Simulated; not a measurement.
# The crystal structure of InP

InP in the cubic space group F4̄3m, with a = 5.960 Å. The picture shows the structure after relaxing cell and atoms with PBE.

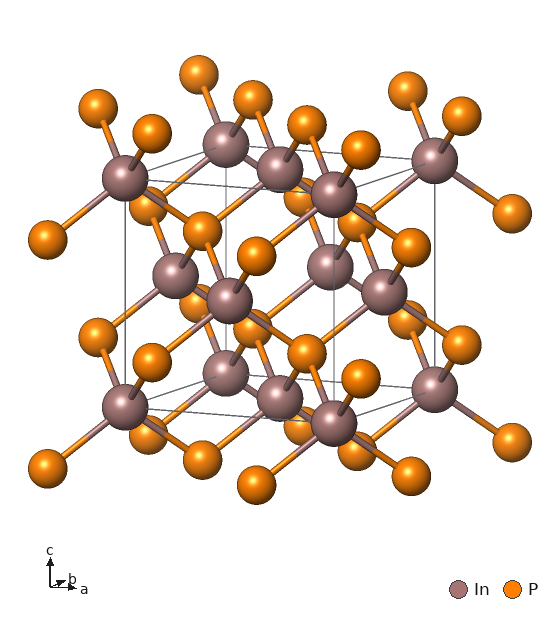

Thin lines mark the conventional cell. Atoms beyond the cell are drawn where they complete the neighbours of those inside.

Around each In lie four P, at the corners of a regular tetrahedron, 2.58 Å away. The InP₄ tetrahedra share corners with one another. Each P is bound to four In. The bonds link all atoms into one three-dimensional net.

With 4 formula units in a cell of 211.7 Å³ the density is 4.57 g/cm³.

Cost of the run (cell relaxation, PBE, InP, 2 atoms, k-mesh 10×10×10, cutoff 420 eV): 3.6 s of wall time on 4 threads of Intel Xeon Platinum 8259CL at 2.50GHz (Skylake/Cascade Lake), shared host.
